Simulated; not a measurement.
# CaZn2P2(001) (P-3m1 bulk, slab 12 Å thick): relaxation and tunnelling images

The task: relax CaZn2P2(001) (P-3m1 bulk, slab 12 Å thick) and compute the vacuum tail of its states by energy, as an STM tip samples it.

Program: an electronic-structure code. Level of theory: DFT PBE, scalar-relativistic, plane waves, PAW. These are calculated values, not measurements.

### Step 1. The starting structure

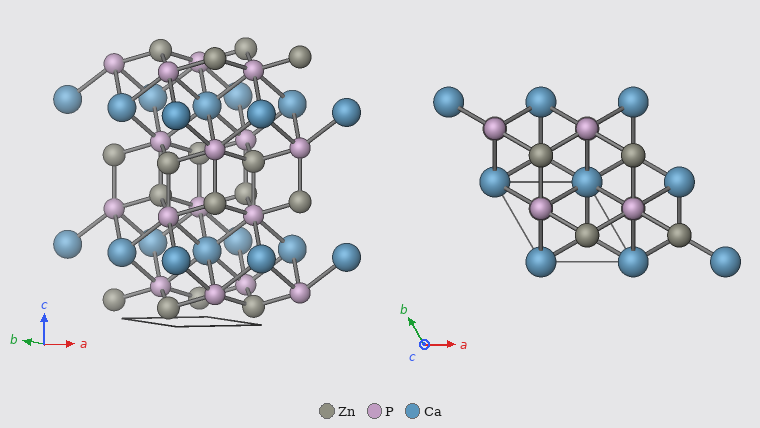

Start, viewed from the side (left, normal up) and from above (right); zinc grey, phosphorus pink, calcium blue; 2×2 surface cells, with atoms on the cell's edges repeated; the outline under the slab is one cell, and the vacuum is left out.

Coordinates:

```cif
data_structure
_symmetry_space_group_name_H-M 'P 1'
_symmetry_Int_Tables_number 1
_cell_length_a 4.0380
_cell_length_b 4.0380
_cell_length_c 29.8700
_cell_angle_alpha 90.000
_cell_angle_beta 90.000
_cell_angle_gamma 120.000
_cell_volume 421.79
loop_
_atom_site_label
_atom_site_type_symbol
_atom_site_fract_x
_atom_site_fract_y
_atom_site_fract_z
_atom_site_occupancy
Zn1 Zn 0.33333 0.66667 0.30131 1
P1 P 0.66667 0.33333 0.32593 1
Ca1 Ca 0.00000 0.00000 0.38557 1
P2 P 0.33333 0.66667 0.44521 1
Zn2 Zn 0.66667 0.33333 0.46984 1
Zn3 Zn 0.33333 0.66667 0.53016 1
P3 P 0.66667 0.33333 0.55479 1
Ca2 Ca 0.00000 0.00000 0.61443 1
P4 P 0.33333 0.66667 0.67407 1
Zn4 Zn 0.66667 0.33333 0.69869 1
```

Slab cut from the bulk at the bulk's listed lattice constants, lower half held.

### Step 2. Relaxing the atoms

input.yaml reads:

```yaml
crystal:
  lattice:
    - [4.03799975, 0.0, 0.0]
    - [-2.01899987, 3.49701036, 0.0]
    - [0.0, 0.0, 29.8700304716]
  atoms:
    - { symbol: Zn, position: [0.33333333, 0.66666667, 0.3013053505] }
    - { symbol: P, position: [0.66666667, 0.33333333, 0.3259304904] }
    - { symbol: Ca, position: [0.0, 0.0, 0.3855709203] }
    - { symbol: P, position: [0.33333333, 0.66666667, 0.4452113601] }
    - { symbol: Zn, position: [0.66666667, 0.33333333, 0.4698365001] }
    - { symbol: Zn, position: [0.33333333, 0.66666667, 0.5301634999] }
    - { symbol: P, position: [0.66666667, 0.33333333, 0.5547886399] }
    - { symbol: Ca, position: [0.0, 0.0, 0.6144290797] }
    - { symbol: P, position: [0.33333333, 0.66666667, 0.6740695096] }
    - { symbol: Zn, position: [0.66666667, 0.33333333, 0.6986946495] }
basis:
  ecutwfc: 420
  fft_grid_basis: typed
kpoints:
  mp_grid: { grid: [9, 9, 1] }
hamiltonian:
  xc: pbe
scf:
  occupations: { method: gaussian, width: 0.05 }
output:
  forces: true
  eigenvalues: true
efield:
  axis: 3
  dipole_correction: true
  ramp_width: 0.04
relax:
  adjacent_minimum: "off"
  f_tol: 0.04
  max_steps: 40
  constraints: [{ sites: [0, 1, 2, 3, 4] }]
```

Run with:

```sh
$ dft run input.yaml --threads 1 --pin off --max-ram 2211MiB --backend cpu --events-out ev --progress --plain --runs-dir out
```

The program printed, cut to the lines that bear on the results:

```text
Warning: RAYON_NUM_THREADS=1 ignored (pool sized by the plan → 1); use --threads N
[...]
Pseudopotentials: kind: paw
Pseudopotential: Zn, paw, valence charge 12, recommended cutoff 420 eV (normal), Zn.paw
Pseudopotential: P, paw, valence charge 5, recommended cutoff 420 eV (normal), P.paw
Pseudopotential: Ca, paw, valence charge 10, recommended cutoff 420 eV (normal), Ca.paw
Functional definition: PBE
[...]
Crystal: 10 atoms, lattice volume = 421.793 Å³
Basis set: ecut = 420 eV, 8271 PW (Γ), exchange–correlation on 54×54×400 points (8 copies of the dense FFT grid, shifted against one another)
Bands: 54, of which v1, the nominal top of the filled ones, is band 44 counted from 1 (43 counted from 0)
Symmetry: 6 space group operations
k-points: 12 of 81 (time reversal used)
[...]
SCF iter   1: F=—  HF=-19938.618392 eV  |F-HF|=—  |Δ(HF+E_count)|=         —  Δρ=2.20e-3  dr2=1.66e-1  ethr=1.77e-3  p=0.000 e·Å  D=2.41e-14 V/Å  ΔV_dip=-0.00 eV  dr2_dipole=4.75e-11  V_vac-E_F(+/−)=3.05/3.05 eV  ⟨swp⟩=18.8  Hψ=4617  notcnv=0  defer=5
[...]
relax step   1: F+E_penalty+E_count = -19938.60052400 eV  Δ(F+E_penalty+E_count) = +0.000e0 eV  max|allowed force component| = 1.087e0 eV/Å  Δτ_max = 0.0000 Å  (6 SCF iters, dr2 threshold 4.00e-5 eV, accepted)
[...]
--- Forces (eV/Å), atoms counted from 1 ---
  atom   1  Zn     0.00000000    -0.00000000     1.01666281
  atom   2  P      0.00000000     0.00000000    -1.08665293
  atom   3  Ca     0.00000000     0.00000000     0.05114952
  atom   4  P     -0.00000000    -0.00000000     0.08462021
  atom   5  Zn     0.00000000     0.00000000    -0.08107619
  atom   6  Zn    -0.00000000    -0.00000000     0.00564314
  atom   7  P      0.00000000     0.00000000     0.02238691
  atom   8  Ca     0.00000000    -0.00000000    -0.01674150
[...]
--- Band table (eV; the first three rows and the last of 12) ---
[...]
--- Relaxed structure (4 steps of the walk, 4 accepted, 0 SCFs on fresh bases) ---
  F+E_penalty+E_count = -19938.78147954 eV   max|allowed force component| = 2.239e-2 eV/Å
  atoms:
    - { symbol: Zn, position: [0.33333333333333337, 0.6666666666666666, 0.30130535049999996] }
    - { symbol: P, position: [0.6666666666666665, 0.33333333333333326, 0.32593049039999994] }
    - { symbol: Ca, position: [0.0, 0.0, 0.38557092029999995] }
    - { symbol: P, position: [0.33333333333333337, 0.6666666666666666, 0.44521136009999995] }
    - { symbol: Zn, position: [0.6666666666666665, 0.33333333333333326, 0.46983650009999994] }
    - { symbol: Zn, position: [0.33333333333333337, 0.6666666666666666, 0.5303994842977805] }
    - { symbol: P, position: [0.6666666666666665, 0.33333333333333326, 0.55452219328975] }
    - { symbol: Ca, position: [-3.503622641362045e-33, -2.9372593480396956e-33, 0.6144388037214965] }
    - { symbol: P, position: [0.33333333333333337, 0.6666666666666666, 0.6786326661029846] }
    - { symbol: Zn, position: [0.6666666666666665, 0.33333333333333326, 0.6908949453119353] }
```

It took 1.9 min on 1 thread of Intel Xeon Platinum 8488C (Sapphire Rapids), shared host; peak memory 0.73 GiB.

The steps of the relaxation:

```csv
step,E - E(step 1) (eV/cell),largest force component (eV/Å)
1,0.0000,1.0868
2,-0.1607,0.3220
3,-0.1800,0.0575
4,-0.1810,0.0224
```

Step 1 is the start.

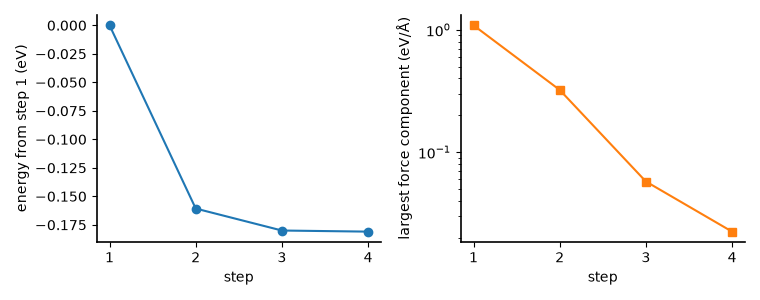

Energy and largest force along the relaxation.

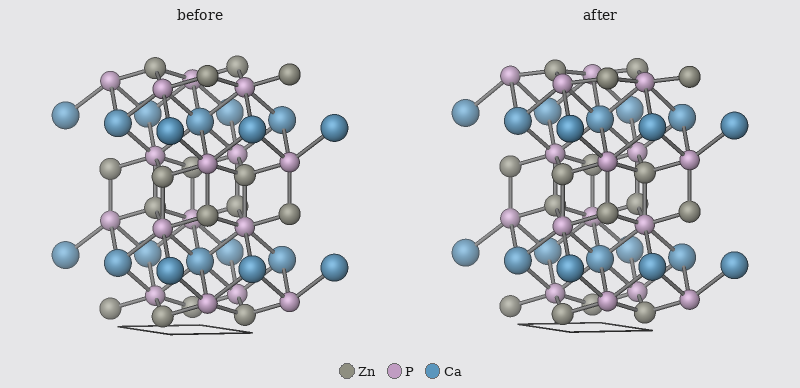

The structure before (left) and after (right) the relaxation, drawn at the same scale.

A dipole layer in the vacuum cancels the field that periodic copies would set up if the slab's two faces differ.

Atoms 1, 2, 3, 4, 5, counted from 1, stay fixed.

Read from this run: gap on the mesh 1.09 eV; dipole along +c -0.056 e·Å per cell.

### Step 3. Densities by energy window

The windows are in eV from the zero of bias; a denser mesh resolves them.

input.yaml reads:

```yaml
crystal:
  lattice:
    - [4.03799975, 0.0, 0.0]
    - [-2.01899987, 3.49701036, 0.0]
    - [0.0, 0.0, 29.8700304716]
  atoms:
    - { symbol: Zn, position: [0.3333333331, 0.666666667, 0.3013053505] }
    - { symbol: P, position: [0.6666666661, 0.3333333331, 0.3259304904] }
    - { symbol: Ca, position: [0.0, 0.0, 0.3855709203] }
    - { symbol: P, position: [0.3333333331, 0.666666667, 0.4452113601] }
    - { symbol: Zn, position: [0.6666666661, 0.3333333331, 0.4698365001] }
    - { symbol: Zn, position: [0.3333333331, 0.666666667, 0.5303994843] }
    - { symbol: P, position: [0.6666666661, 0.3333333331, 0.5545221933] }
    - { symbol: Ca, position: [0.0, 0.0, 0.6144388037] }
    - { symbol: P, position: [0.3333333331, 0.666666667, 0.6786326661] }
    - { symbol: Zn, position: [0.6666666661, 0.3333333331, 0.6908949453] }
basis:
  ecutwfc: 420
  fft_grid_basis: typed
kpoints:
  mp_grid: { grid: [15, 15, 1] }
hamiltonian:
  xc: pbe
scf:
  occupations: { method: gaussian, width: 0.05 }
output:
  forces: true
  eigenvalues: true
  band_densities:
    - { e_range: [-2.55, -1.75] }
    - { e_range: [-1.75, -1.15] }
    - { e_range: [-1.15, -0.8] }
    - { e_range: [-0.8, 0.0] }
    - { e_range: [0.0, 0.8] }
    - { e_range: [0.8, 1.15] }
    - { e_range: [1.15, 1.75] }
    - { e_range: [1.75, 2.35] }
  band_residual_tolerance: 1.0e-05
  write_potential: true
  elf: true
  write_density: true
  volumetric_format: npy
efield:
  axis: 3
  dipole_correction: true
  ramp_width: 0.04
checkpoint:
  read: start.run
  write: ck
  compress: false
  write_wavefunctions: false
  write_every: 100000
```

Run with:

```sh
$ dft run input.yaml --threads 1 --pin off --max-ram 2211MiB --backend cpu --events-out ev --progress --plain --runs-dir out
```

The program printed, cut to the lines that bear on the results:

```text
Warning: RAYON_NUM_THREADS=1 ignored (pool sized by the plan → 1); use --threads N
[...]
[... 5 set-up lines as earlier in the session ...]
[...]
Crystal: 10 atoms, lattice volume = 421.793 Å³
Basis set: ecut = 420 eV, 8271 PW (Γ), exchange–correlation on 54×54×400 points (8 copies of the dense FFT grid, shifted against one another)
Bands: 54, of which v1, the nominal top of the filled ones, is band 44 counted from 1 (43 counted from 0)
[... 1 set-up line as earlier in the session ...]
Space group: P3m1 (ITA 156), of the structure as read, at distance tolerance 7.5e-5 Å
k-points: 27 of 225 (time reversal used)
[...]
  atom   6  Zn    -0.00000000    -0.00000000     0.00591085
  atom   7  P      0.00000000     0.00000000     0.02246254
  atom   8  Ca     0.00000000    -0.00000000    -0.01706021
[...]
--- Band table (eV; the first three rows and the last of 27) ---
[...]
--- Band densities, each state counted as filled ---
  window                                       electrons  max residual (eV)  cut levels
  e_range: [-2.55, -1.75]                       6.471111             3.5e-9           0
  e_range: [-1.75, -1.15]                       3.155556             3.5e-9           0
  e_range: [-1.15, -0.8]                        0.551111             3.3e-9           0
  e_range: [-0.8, 0]                            0.071111             2.5e-9           0
  e_range: [0, 0.8]                             0.648889             2.2e-6           0
  e_range: [0.8, 1.15]                          2.053333             3.5e-6           0
  e_range: [1.15, 1.75]                         2.488889             3.5e-6           0
  e_range: [1.75, 2.35]                         5.120000             2.8e-6           0
```

Wall time 1.9 min (1 thread of Intel Xeon Platinum 8488C (Sapphire Rapids), shared host); peak memory 0.92 GiB.

From the log: gap on the mesh 1.08 eV; dipole along +c -0.056 e·Å per cell.

band_densities.tsv:

```
# window	n_electrons	max_residual_ev	n_cut_levels
# fermi_ev = 2.057509
# range_zeros_ev = 2.057509
# range_zeros_ev: from where a range's energies are measured, in spin up and in spin down where the run solves two channels
e_range_-2.55_-1.75	6.471111	3.470e-9	0
e_range_-1.75_-1.15	3.155556	3.528e-9	0
e_range_-1.15_-0.8	0.551111	3.338e-9	0
e_range_-0.8_0	0.071111	2.486e-9	0
e_range_0_0.8	0.648889	2.172e-6	0
e_range_0.8_1.15	2.053333	3.507e-6	0
e_range_1.15_1.75	2.488889	3.490e-6	0
e_range_1.75_2.35	5.120000	2.771e-6	0
```

### Step 4. STM images

Tersoff–Hamann simulation (s-wave tip); biases are sample biases. Zero bias lies in the gap, 0.54 eV above the top filled level.

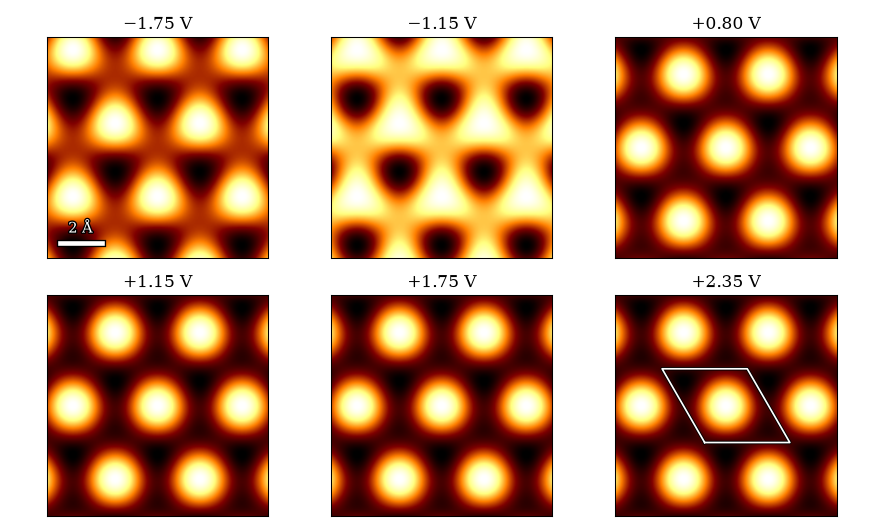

Constant-height images of CaZn2P2(001) (P-3m1 bulk, slab 12 Å thick) at 6 sample biases, each on its own colour scale; the last shows the surface cell.

*How do the images change with bias?*

| bias | height (Å) | bright/dark | brightest over |
| --- | --- | --- | --- |
| −1.75 V | 3.5 | 3.6 | P atoms about 0.4 Å below slab's top atoms |
| −1.15 V | 3.5 | 1.4 | P atoms about 0.4 Å below slab's top atoms |
| +0.80 V | 3.5 | 5.9 | top Zn atoms |
| +1.15 V | 3.5 | 3.4 | top Zn atoms |
| +1.75 V | 3.5 | 3.4 | top Zn atoms |
| +2.35 V | 3.5 | 2.1 | top Zn atoms |

The slab has a gap of 1.08 eV on its k-mesh, so no current flows between −0.54 V and +0.54 V.

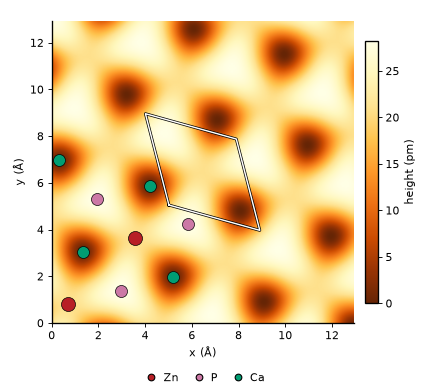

Constant-current image at a set point of 8.0 × 10⁻⁶ e/Å³, bias −1.15 V (filled states); exposed atoms are drawn over one corner and one cell is outlined.

The brightest spots lie over the P atoms about 0.4 Å below the slab's top atoms; the darkest points are over the Ca atoms about 2.3 Å below the slab's top atoms. The corrugation is 28 pm at a mean tip height of 3.0 Å.

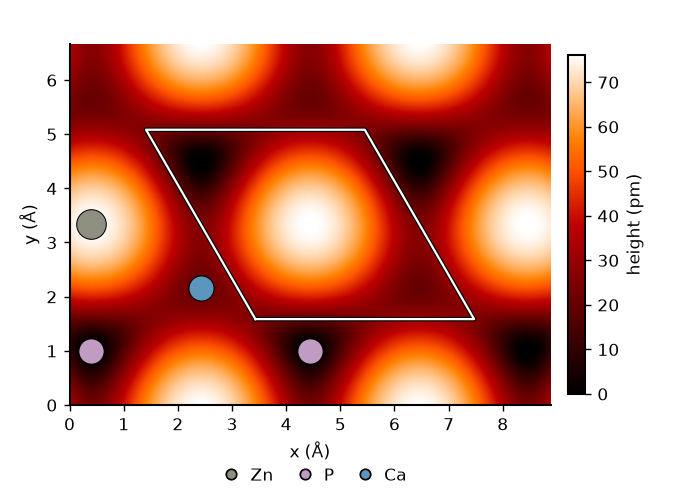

Constant-current image at a set point of 7.3 × 10⁻⁶ e/Å³, bias +0.80 V (empty states); exposed atoms are drawn over one corner and one cell is outlined.

The brightest spots lie over the top Zn atoms; the darkest points are over the P atoms about 0.4 Å below the slab's top atoms. The corrugation is 76 pm at a mean tip height of 3.5 Å.

### Step 5. More from the same densities

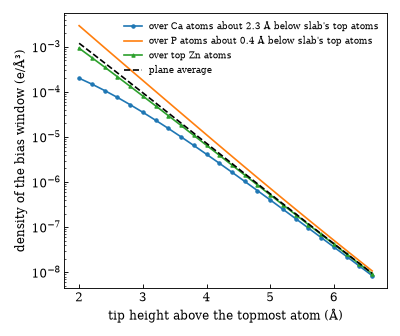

Approach curves over CaZn2P2(001) (P-3m1 bulk, slab 12 Å thick) at a sample bias of −1.75 V.

*Estimate the decay constant and the apparent barrier, and compare with the vacuum level.*

Near 4 Å the plane average falls as exp(−2.59 z/Å), a factor of 13 per ångström, which gives an apparent barrier of 6.4 eV (0.952 eV Å² times the slope squared). The vacuum level lies 3.95 eV above zero bias.

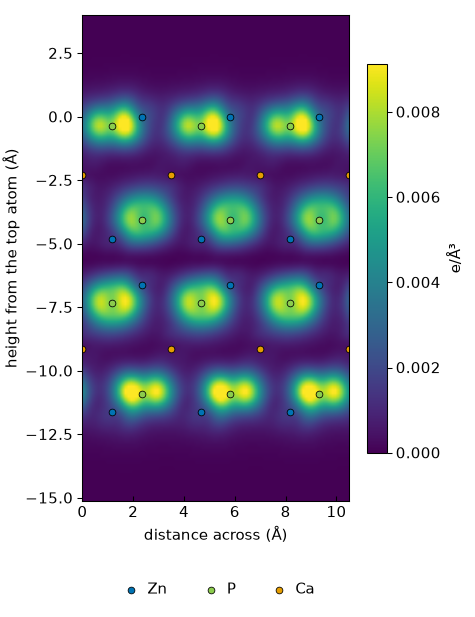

Density of all states between −1.15 and −0.80 eV from the zero of bias in the gap in CaZn2P2(001) (P-3m1 bulk, slab 12 Å thick): side view, averaged along the second cell vector.

The density is that of the smooth PAW orbitals, smoothed near the nuclei.

*How is this energy window spread over the atomic planes?*

The window holds 0.55 states per cell. Shares by plane, top to bottom: ZnP 23 %, Ca 5 %, P 12 %, Zn 7 %, Zn 8 %, P 14 %, Ca 5 %, P 16 %, Zn 9 %. The states spread through the slab.

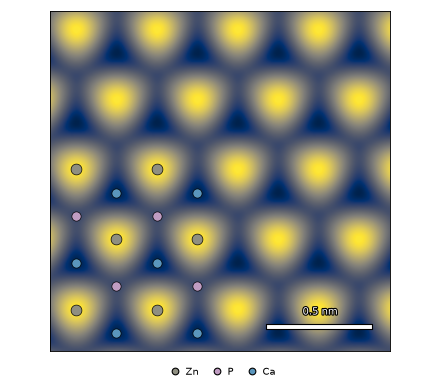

Map of the apparent barrier height, 0.952 eV Å² × (d ln I/dz)², 3.0 Å above CaZn2P2(001) (P-3m1 bulk, slab 12 Å thick) at +0.80 V; lighter colours are higher.

*Where is the apparent barrier highest and lowest, and over what range?*

It is highest, 5.6 eV, over the top Zn atoms, and lowest, 4.4 eV, over the Ca atoms about 2.3 Å below the slab's top atoms. The vacuum level lies 3.95 eV above zero bias.

### Step 6. Summary of results

| quantity | value |
| --- | --- |
| vacuum level over zero bias, top face | 3.95 eV |
| gap of the slab on its mesh | 1.08 eV |
| corrugation at −1.15 V, tip 3.0 Å up | 28 pm |
| corrugation at +0.80 V, tip 3.5 Å up | 76 pm |

**Reading.** At −1.15 V the brightest spots lie over the P atoms about 0.4 Å below the slab's top atoms; the darkest points are over the Ca atoms about 2.3 Å below the slab's top atoms. At +0.80 V the brightest spots lie over the top Zn atoms; the darkest points are over the P atoms about 0.4 Å below the slab's top atoms. The model has an s-wave tip and no tip-sample forces.

The gaps are Kohn-Sham values of a semilocal functional, not quasiparticle or optical gaps. Such gaps usually fall short of the measured ones.
